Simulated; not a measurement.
# Br_i (4-fold void) (−1) in a 24-atom cell of BaBr2 (Pnma)

How does the lattice of BaBr2 (Pnma) respond to Br_i (4-fold void) at charge −1, and which states lie at the filling edge? The model is a cell of 24 host atoms with 1 Br put in.

Program: an electronic-structure code. Level of theory: plane-wave PAW DFT, PBEsol; relaxation and single points of a defect supercell at fixed charge in a uniform background. Results are calculated unless marked as measured.

**1. The starting structure**

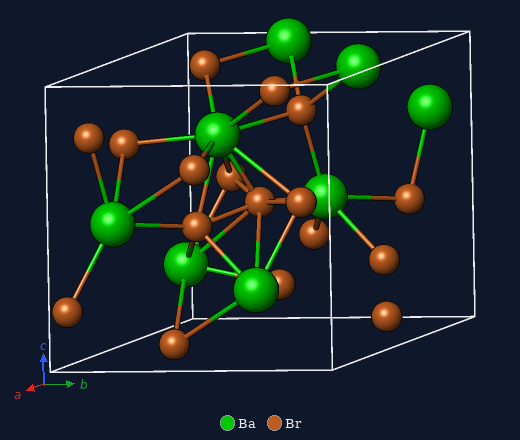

Start, viewed slightly off an axis; barium green, bromine orange. Bonds to atoms that aren't drawn are left out.

The cell holds 25 atoms: 8 Ba and 17 Br. Cell: a = 9.513 Å, b = 9.513 Å, c = 9.828 Å, α = 90.0°, β = 90.0°, γ = 117.9°. It derives from BaBr2 (space group Pnma). Nearest the centre at fractional (0.404, 0.346, 0.128): Br25 at 0.00 Å, Ba3 at 2.49 Å, Br10 at 2.50 Å, Br9 at 2.50 Å, Br18 at 2.50 Å, Ba8 at 2.96 Å, Br11 at 3.01 Å, Br21 at 3.39 Å. The cell carries charge −1.

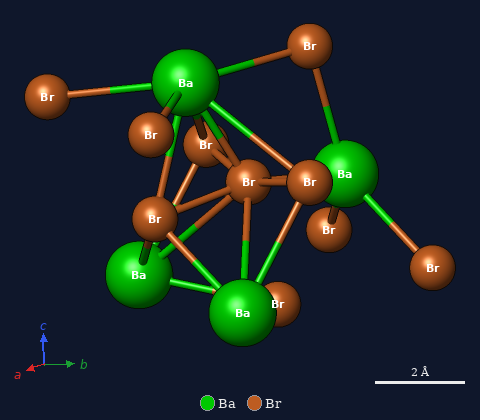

The atoms within 5 Å of the centre.

The host's dielectric constants go in as inputs: (3.83, 3.85, 3.88) for the electrons alone, (11.31, 10.18, 11.19) with the ions, from a response run on this crystal (DFPT, PBEsol) at that run's own cell.

The cell's shortest repeat is 9.5 Å.

**2. Relaxation, PBEsol**

The atoms start from small random displacements, which break the site symmetry. Forces are taken at one point at (¼, ¼, ¼). The cell holds 1 electron more than the neutral one, with a uniform background that keeps it neutral on the whole.

The input, qm1.relax/input.yaml:

```yaml
crystal:
  lattice:
    - [8.15060907, 4.9057002, 0.0]
    - [-8.15060907, 4.9057002, 0.0]
    - [0.0, 0.0, 9.8277334]
  atoms:
    - { symbol: Ba, position: [0.24874698, 0.00125302, 0.8823648] }
    - { symbol: Ba, position: [0.74874698, 0.50125302, 0.8823648] }
    - { symbol: Ba, position: [0.25125302, 0.49874698, 0.1176352] }
    - { symbol: Ba, position: [0.75125302, 0.99874698, 0.1176352] }
    - { symbol: Ba, position: [0.49874698, 0.75125302, 0.6176352] }
    - { symbol: Ba, position: [0.99874698, 0.25125302, 0.6176352] }
    - { symbol: Ba, position: [0.00125302, 0.74874698, 0.3823648] }
    - { symbol: Ba, position: [0.50125302, 0.24874698, 0.3823648] }
    - { symbol: Br, position: [0.13895118, 0.11104882, 0.16919962] }
    - { symbol: Br, position: [0.63895118, 0.61104882, 0.16919962] }
    - { symbol: Br, position: [0.36104882, 0.38895118, 0.83080038] }
    - { symbol: Br, position: [0.86104882, 0.88895118, 0.83080038] }
    - { symbol: Br, position: [0.38895118, 0.86104882, 0.33080038] }
    - { symbol: Br, position: [0.88895118, 0.36104882, 0.33080038] }
    - { symbol: Br, position: [0.11104882, 0.63895118, 0.66919962] }
    - { symbol: Br, position: [0.61104882, 0.13895118, 0.66919962] }
    - { symbol: Br, position: [0.05350669, 0.69649331, 0.07021315] }
    - { symbol: Br, position: [0.55350669, 0.19649331, 0.07021315] }
    - { symbol: Br, position: [0.44649331, 0.80350669, 0.92978685] }
    - { symbol: Br, position: [0.94649331, 0.30350669, 0.92978685] }
    - { symbol: Br, position: [0.30350669, 0.44649331, 0.42978685] }
    - { symbol: Br, position: [0.80350669, 0.94649331, 0.42978685] }
    - { symbol: Br, position: [0.19649331, 0.05350669, 0.57021315] }
    - { symbol: Br, position: [0.69649331, 0.55350669, 0.57021315] }
    - { symbol: Br, position: [0.404095, 0.345905, 0.128461] }
  host:
    repeats: [1, 1, 1]
    atoms:
      - { symbol: Ba, position: [0.24874698, 0.00125302, 0.8823648] }
      - { symbol: Ba, position: [0.74874698, 0.50125302, 0.8823648] }
      # ... 22 more atoms of the perfect host
total_charge: -1
basis:
  ecutwfc: 420
  xc_grid: 2
hamiltonian:
  xc: pbesol
kpoints:
  mp_grid: { grid: [1, 1, 1], shift: [0.25, 0.25, 0.25] }
scf:
  occupations: { method: fixed }
  max_iter: 100
output:
  forces: true
  charged_corrections:
    epsilon: [3.83, 3.85, 3.88]
    static_epsilon: [11.31, 10.18, 11.19]
    defect_position: [0.404095, 0.345905, 0.128461]
relax:
  f_tol: 0.02
  max_steps: 80
  random_displacement: { seed: 8914 }
checkpoint:
  write: "../qm1.relax.run"
  compress: false
  write_wavefunctions: true
  write_every: 100000
```

Launch:

```bash
$ dft run input.yaml --threads 4 --pin off --max-ram 13189MiB --backend cpu --events-out ev --progress --plain --runs-dir out
```

Numbers of over 12 decimals in the logs are rounded to 6 here.

Log:

```text
[... repeated set-up lines and file paths are left out, and long positions are rounded to six places ...]
Engine: dft, aarch64-unknown-linux-gnu
Pseudopotentials: kind: paw
Pseudopotential: Ba, paw, valence charge 10, recommended cutoff 420 eV (normal), Ba.paw
Pseudopotential: Br, paw, valence charge 7, recommended cutoff 420 eV (normal), Br.paw
Functional definition: PBEsol
  exchange = pbesol_x
  correlation = pbesol_c
Crystal: 25 atoms, lattice volume = 785.913 Å³
Basis set: ecut = 420 eV, 15363 PW (Γ), exchange–correlation on 128×128×144 points (8 copies of the dense FFT grid, shifted against one another)
Bands: 125, of which v1, the nominal top of the filled ones, is band 100 counted from 1 (99 counted from 0)
Symmetry: 1 space group operations
k-points: 1
Non-local potential: Ba, projectors of the file, l = 0: 3, l = 1: 2, l = 2: 2, l = 3: 2
Non-local potential: Br, projectors of the file, l = 0: 2, l = 1: 2, l = 2: 2
PAW form: soft (Blöchl's): semilocal exchange-correlation on the pseudo side does not see the compensation charge
PAW frozen core: Ba, regenerated for the run's functional, and the local potential with it (the file was generated under x = pbe(κ = 0.804, μ = 0.219515), c = pbe(β = 0.066725))
PAW frozen core: Br, regenerated for the run's functional, and the local potential with it (the file was generated under x = pbe(κ = 0.804, μ = 0.219515), c = pbe(β = 0.066725))
PAW one-centre angular grid: Ba, 194 points (default); XC on 64 Gauss nodes
PAW one-centre angular grid: Br, 110 points (default); XC on 64 Gauss nodes
Initial density: superposition of atomic densities (neutral atoms scaled as one to the charged cell's electrons: chi_scale 0, normalization atom), corrected by the library's trained network
Initial wavefunctions: pseudopotential atomic-orbital guess
Functional: x = pbesol(κ = 0.804, μ = 0.123457), c = pbesol(β = 0.046)
SCF iter   1: F=—  HF=-93462.113277 eV  |F-HF|=—  |Δ(HF+E_count)|=         —  Δρ=7.16e-3  dr2=1.08e0  ethr=1.77e-3  ⟨swp⟩=9.0  Hψ=527  notcnv=0  defer=23
preconditioner: auto → Resta (q_TF=auto, 2.172 Å⁻¹)  ε∞=3.3  [insulator: Δε(μ)=2.312 eV  Ē_g=11.704 eV  n_scr=144 (ndim 8)  ℏωp=17.9 eV  f_vac=0.001  ε∞_Penn≈3.3]
SCF iter   2: F=—  HF=-93461.829044 eV  |F-HF|=—  |Δ(HF+E_count)|=   2.84e-1  Δρ=3.38e-3  dr2=2.36e-1  ethr=5.38e-4  ⟨swp⟩=4.0  Hψ=190  notcnv=0  defer=23
SCF iter   3: F=—  HF=-93461.756678 eV  |F-HF|=—  |Δ(HF+E_count)|=   7.24e-2  Δρ=9.81e-4  dr2=1.73e-2  ethr=1.18e-4  ⟨swp⟩=5.0  Hψ=191  notcnv=0  defer=23
SCF iter   4: F=—  HF=-93461.753872 eV  |F-HF|=—  |Δ(HF+E_count)|=   2.81e-3  Δρ=3.00e-4  dr2=1.29e-3  ethr=8.63e-6  ⟨swp⟩=5.0  Hψ=223  notcnv=0  defer=23
SCF iter   5: F=—  HF=-93461.754442 eV  |F-HF|=—  |Δ(HF+E_count)|=   5.71e-4  Δρ=6.71e-5  dr2=5.62e-5  ethr=6.45e-7  ⟨swp⟩=3.0  Hψ=201  notcnv=0  defer=23
SCF iter   6: F=-93461.754460 eV  HF=-93461.754459 eV  |F-HF|=7.19e-7  |Δ(HF+E_count)|=   1.71e-5  Δρ=1.45e-5  dr2=2.14e-6  ethr=5.00e-9  ⟨swp⟩=6.0  Hψ=478  notcnv=0
SCF 1 converged in 6 iterations: F = -93461.754460 eV  dr2 = 2.14e-6
  greatest PAW one-centre occupation: 0.955 electrons in one spin orbital (limit 2), on the Ba atom at site 6 (counted from 0), in its partial waves of l = 0
relax step   1: F+E_penalty+E_count = -93461.75446002 eV  Δ(F+E_penalty+E_count) = +0.000e0 eV  max|allowed force component| = 6.655e0 eV/Å  Δτ_max = 0.0000 Å  (6 SCF iters, dr2 threshold 1.00e-5 eV, accepted)
[... the SCF cycles and remarks between the steps are left out from here to the last step ...]
relax step   2: F+E_penalty+E_count = -93464.53541551 eV  Δ(F+E_penalty+E_count) = -2.781e0 eV  max|allowed force component| = 3.663e0 eV/Å  Δτ_max = 0.1949 Å  (4 SCF iters, dr2 threshold 1.00e-4 eV, accepted)
relax step   3: F+E_penalty+E_count = -93466.20101278 eV  Δ(F+E_penalty+E_count) = -1.666e0 eV  max|allowed force component| = 1.706e0 eV/Å  Δτ_max = 0.1966 Å  (4 SCF iters, dr2 threshold 1.00e-4 eV, accepted)
relax step   4: F+E_penalty+E_count = -93466.96924022 eV  Δ(F+E_penalty+E_count) = -7.682e-1 eV  max|allowed force component| = 4.308e-1 eV/Å  Δτ_max = 0.1949 Å  (4 SCF iters, dr2 threshold 1.00e-4 eV, accepted)
relax step   5: F+E_penalty+E_count = -93467.27676269 eV  Δ(F+E_penalty+E_count) = -3.075e-1 eV  max|allowed force component| = 3.724e-1 eV/Å  Δτ_max = 0.2000 Å  (5 SCF iters, dr2 threshold 1.18e-5 eV, accepted)
relax step   6: F+E_penalty+E_count = -93467.44930620 eV  Δ(F+E_penalty+E_count) = -1.725e-1 eV  max|allowed force component| = 2.115e-1 eV/Å  Δτ_max = 0.2000 Å  (5 SCF iters, dr2 threshold 8.84e-6 eV, accepted)
relax step   7: F+E_penalty+E_count = -93467.51421503 eV  Δ(F+E_penalty+E_count) = -6.491e-2 eV  max|allowed force component| = 3.851e-2 eV/Å  Δτ_max = 0.1268 Å  (5 SCF iters, dr2 threshold 1.44e-5 eV, accepted)
SCF iter   1: F=—  HF=-93467.518147 eV  |F-HF|=—  |Δ(HF+E_count)|=         —  Δρ=6.46e-4  dr2=6.96e-3  ethr=3.91e-5  ⟨swp⟩=8.0  Hψ=295  notcnv=0  defer=23
SCF iter   2: F=—  HF=-93467.516356 eV  |F-HF|=—  |Δ(HF+E_count)|=   1.79e-3  Δρ=3.43e-4  dr2=1.66e-3  ethr=3.48e-6  ⟨swp⟩=3.0  Hψ=188  notcnv=0  defer=23
SCF iter   3: F=—  HF=-93467.516054 eV  |F-HF|=—  |Δ(HF+E_count)|=   3.02e-4  Δρ=7.28e-5  dr2=4.78e-5  ethr=8.31e-7  ⟨swp⟩=2.0  Hψ=181  notcnv=0  defer=23
SCF iter   4: F=—  HF=-93467.516603 eV  |F-HF|=—  |Δ(HF+E_count)|=   5.48e-4  Δρ=2.36e-5  dr2=9.86e-6  ethr=2.39e-8  ⟨swp⟩=2.0  Hψ=206  notcnv=0  defer=23
SCF iter   5: F=—  HF=-93467.516601 eV  |F-HF|=—  |Δ(HF+E_count)|=   1.95e-6  Δρ=5.31e-6  dr2=4.86e-7  ethr=4.93e-9  ⟨swp⟩=2.0  Hψ=181  notcnv=0  defer=23
SCF iter   6: F=-93467.516601 eV  HF=-93467.516601 eV  |F-HF|=1.75e-10  |Δ(HF+E_count)|=   1.94e-8  Δρ=1.18e-6  dr2=1.88e-8  ethr=5.00e-11  ⟨swp⟩=5.0  Hψ=480  notcnv=0
SCF 8 converged in 6 iterations: F = -93467.516601 eV  dr2 = 1.88e-8
relax step   8: F+E_penalty+E_count = -93467.51660074 eV  Δ(F+E_penalty+E_count) = -2.386e-3 eV  max|allowed force component| = 1.136e-2 eV/Å  Δτ_max = 0.0378 Å  (6 SCF iters, accepted)
NSCF: frozen V_eff on 1 k-points
the band table was solved once a step of the walk had ended and its energy, with any forces and stress, was formed, with the checks that follow a solve (739 applications of the Hamiltonian). They found nothing against the state; [...]
SCF converged after 6 iterations
Free energy (F): -93467.516601 eV
Harris-Foulkes:  -93467.516601 eV  (|F-HF|=1.75e-10)
Internal energy: -93467.516601 eV  (E = F + TS)
E sigma→0 (E₀):  -93467.516601 eV
Fermi energy:    5.440284 eV
--- Per-component energies (eV) ---
  E_band       = -549.339738
  E_kinetic    = 3654.667434
  E_local      = -5497.618510  (includes V_loc(G=0)·N_el)
  E_nonlocal   = 1671.445365
  E_hartree    = 1501.920511
  E_xc         = -5810.201881
  E_vxc        = -2887.782891  (∫ρ·V_xc dr)
  E_paw        = -78572.090879  (= ΣΔE_a)
  E_vpaw       = -493.892224  (= ΣTr[D̂ρ^β])
  E_aug_tail   = -0.000018  (compensation charges beyond the density's cutoff)
  E_ewald      = -10418.418682
  E_core_change = 2.780061  (= ΣΔE_core)
  E_smearing   = -0.000000  (= −TS)
  E_closure    = -0.000000  (closes the sum)
  E_deformation_potential = -13.104924  (in the stress; not in F)
  Σ components = -93467.516601   (vs F -93467.516601, Δ=0.00e0)
--- Forces (eV/Å), atoms counted from 1 ---
  atom   1  Ba     0.00035928    -0.00004806    -0.00010958
  atom   2  Ba    -0.00034693     0.00114178    -0.00021793
  atom   3  Ba    -0.00461070    -0.00087138    -0.00390106
  atom   4  Ba     0.01136007     0.00036381     0.00504232
  atom   5  Ba     0.00059323     0.00341830     0.00066031
  atom   6  Ba     0.00085495    -0.00359113     0.00089050
  atom   7  Ba    -0.00240979     0.00057092     0.00269563
  atom   8  Ba     0.00194571    -0.00007011     0.00212695
  atom   9  Br    -0.00162253    -0.00219331    -0.00079340
  atom  10  Br    -0.00263996     0.00167617    -0.00218412
  atom  11  Br     0.00344361    -0.00057220     0.00289685
  atom  12  Br    -0.00311916     0.00007371    -0.00348868
  atom  13  Br    -0.00073027     0.00001310    -0.00126248
  atom  14  Br    -0.00081570    -0.00024791    -0.00151993
  atom  15  Br    -0.00387639    -0.00065491    -0.00105048
  atom  16  Br    -0.00311534    -0.00083824     0.00409092
  atom  17  Br     0.00841727     0.00102626    -0.00136979
  atom  18  Br    -0.01071780    -0.00031185    -0.00214025
  atom  19  Br     0.00174531     0.00037621    -0.00081452
  atom  20  Br     0.00217075    -0.00006101    -0.00020679
  atom  21  Br     0.00228865     0.00047633     0.00436926
  atom  22  Br     0.00133971     0.00124008    -0.00270786
  atom  23  Br    -0.00040654    -0.00176907     0.00011368
  atom  24  Br    -0.00038491     0.00129064     0.00135514
  atom  25  Br     0.00028835    -0.00043851    -0.00247364
  max |Σ_I F_I| component: 1.09e-5 eV/Å
--- Charged-cell corrections in eV (Makov–Payne, q = -1.000 e, ε = [11.310, 10.180, 11.190]) ---
  F (periodic)     = -93467.516601  (uncorrected; the corrections below are reported, never added to it)
  E_corr1          = +0.204570  (monopole, q²α_M/2ε̄L, of the cell on which ε is isotropic)
  F Makov-Payne    = -93467.312031  (F + E_corr1; no measured alignment; for a localised charge, not one spread in a band: unchecked)
  no potential alignment in this run, which stands beside a crystal: run the host's input off dft write-host-input, and read the two finished runs by dft place-levels (neither reads a slab, a wire or a sheet, whose cell leaves a vacuum)
--- Band table (eV) ---
  k-point 0: bands = ["-21.2138", "-21.2023", "-21.0383", "-20.8779", [... 117 left out ...] "10.9708", "11.0222", "11.0922", "11.1285"]
--- Relaxed structure (8 steps of the walk, 8 accepted, 0 SCFs on fresh bases) ---
  F+E_penalty+E_count = -93467.51660074 eV   max|allowed force component| = 1.136e-2 eV/Å
  atoms:
    - { symbol: Ba, position: [0.265945, 0.026498, 0.892150] }
    - { symbol: Ba, position: [0.722018, 0.483711, 0.893310] }
    - { symbol: Ba, position: [0.219428, 0.532420, 0.139026] }
    - { symbol: Ba, position: [0.774037, 0.978643, 0.113156] }
    - { symbol: Ba, position: [0.490549, 0.746061, 0.618285] }
    - { symbol: Ba, position: [1.003996, 0.259160, 0.619084] }
    - { symbol: Ba, position: [-0.002117, 0.751047, 0.396203] }
    - { symbol: Ba, position: [0.494078, 0.256017, 0.367345] }
    - { symbol: Br, position: [0.114041, 0.056004, 0.207479] }
    - { symbol: Br, position: [0.693611, 0.637442, 0.206326] }
    - { symbol: Br, position: [0.347424, 0.401704, 0.756840] }
    - { symbol: Br, position: [0.864012, 0.886333, 0.822383] }
    - { symbol: Br, position: [0.374527, 0.855046, 0.336594] }
    - { symbol: Br, position: [0.895251, 0.375148, 0.336378] }
    - { symbol: Br, position: [0.113121, 0.639013, 0.671775] }
    - { symbol: Br, position: [0.607099, 0.145636, 0.682246] }
    - { symbol: Br, position: [0.040537, 0.709634, 0.046542] }
    - { symbol: Br, position: [0.586958, 0.162265, 0.082205] }
    - { symbol: Br, position: [0.449233, 0.792430, 0.934035] }
    - { symbol: Br, position: [0.957543, 0.302593, 0.934205] }
    - { symbol: Br, position: [0.301851, 0.447692, 0.417601] }
    - { symbol: Br, position: [0.792351, 0.957253, 0.442213] }
    - { symbol: Br, position: [0.199680, 0.052745, 0.574511] }
    - { symbol: Br, position: [0.697124, 0.550956, 0.575146] }
    - { symbol: Br, position: [0.396804, 0.352433, 0.066059] }
```

Elapsed: 21 s, on 4 threads of Arm Neoverse V2, shared host; peak memory 0.92 GiB.

Step by step:

| step | energy less that of the first step (eV) | largest force component (eV/Å) |
| --- | --- | --- |
| 1 | 0.0000 | 6.6549 |
| 2 | -2.7810 | 3.6627 |
| 3 | -4.4466 | 1.7063 |
| 4 | -5.2148 | 0.4308 |
| 5 | -5.5223 | 0.3724 |
| 6 | -5.6948 | 0.2115 |
| 7 | -5.7598 | 0.0385 |
| 8 | -5.7621 | 0.0114 |

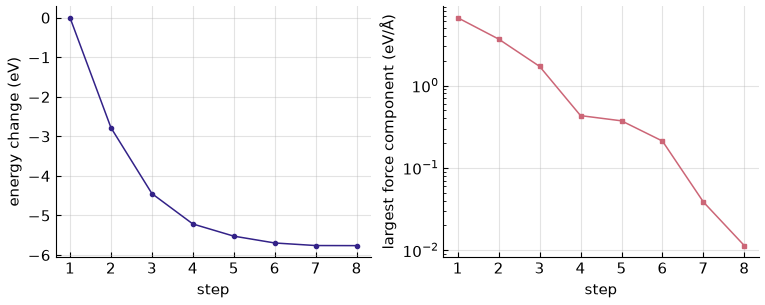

Energy and largest force along the relaxation.

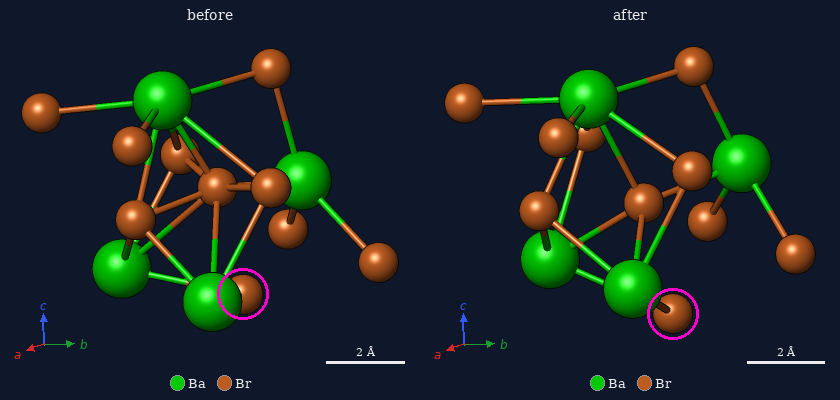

Before and after: the atoms that start within 5 Å of the centre. Br11, which moves most, is ringed if it is among them.

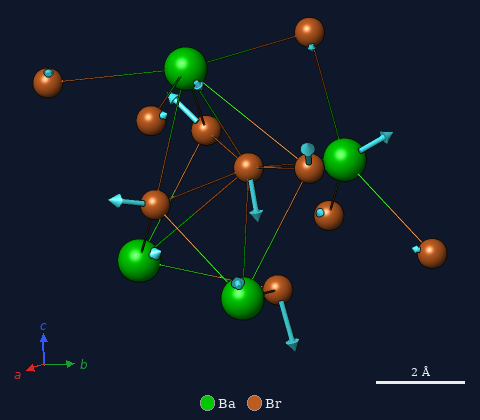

Displacements in the relaxation from the typed sites near the centre, exaggerated, the mean shift taken out; the longest in the cell stands for 0.76 Å.

The atoms that moved most (Å, from the sites as typed, ahead of the random displacement, the mean shift of all atoms taken out):

```csv
atom,dx,dy,dz,length
Br11,-0.209,-0.006,-0.728,0.757
Br25,-0.107,-0.005,-0.614,0.624
Br9,0.251,-0.394,0.375,0.599
Br10,0.236,0.396,0.364,0.587
Br18,0.557,-0.005,0.117,0.569
Ba3,-0.528,0.008,0.209,0.568
Ba4,0.355,0.012,-0.045,0.358
Br17,-0.207,-0.001,-0.234,0.312
```

The relaxed structure:

```xyz
25
Lattice="8.1506 4.9057 0.0000 -8.1506 4.9057 0.0000 0.0000 0.0000 9.8277" Properties=species:S:1:pos:R:3 pbc="T T T"
Ba    1.9516    1.4346    8.7678
Ba    1.9423    5.9149    8.7792
Ba   -2.5511    3.6883    1.3663
Ba   -1.6677    8.5981    1.1121
Ba   -2.0826    6.0664    6.0763
Ba    6.0709    6.1967    6.0842
Ba   -6.1387    3.6740    3.8938
Ba    1.9403    3.6797    3.6102
Br    0.4730    0.8342    2.0390
Br    0.4578    6.5297    2.0277
Br   -0.4424    3.6750    7.4380
Br   -0.1819    8.5867    8.0822
Br   -3.9165    6.0319    3.3080
Br    4.2392    6.2322    3.3058
Br   -4.2863    3.6897    6.6020
Br    3.7612    3.6927    6.7049
Br   -5.4535    3.6801    0.4574
Br    3.4615    3.6755    0.8079
Br   -2.7973    6.0912    9.1794
Br    5.3382    6.1818    9.1811
Br   -1.1887    3.6770    4.1041
Br   -1.3441    8.5830    4.3459
Br    1.1976    1.2383    5.6461
Br    1.1914    6.1227    5.6524
Br    0.3616    3.6755    0.6492
```

The largest force component ends at 0.0114 eV/Å, within the tolerance of 0.02 eV/Å. The energy fell by 5.76 eV, counted from the randomly displaced start.

Neighbours of Br25 at the end:

```csv
atom,distance (Å)
Ba3,3.000
Br18,3.104
Br11,3.143
Br9,3.165
Br10,3.171
Ba2,3.224
Ba1,3.236
Ba8,3.356
```

(Part 1 of 2 ends here.)

[Logs are printed without paths, hosts, clocks, repeated set-up lines and the standing remarks that a program may print on its own settings, such as how far it seeks lower states.]

[Hosts, paths, dates, database ids (printed as entryN), source tags and the programs' standing remarks are cut or masked in the printed files.]

[A defect's name tells the site on which it was built; relaxed atoms can leave that site.]

[For some hosts the program warned that the k-mesh of the response run may be too coarse for force constants and the static dielectric constant; such warnings are not shown here.]
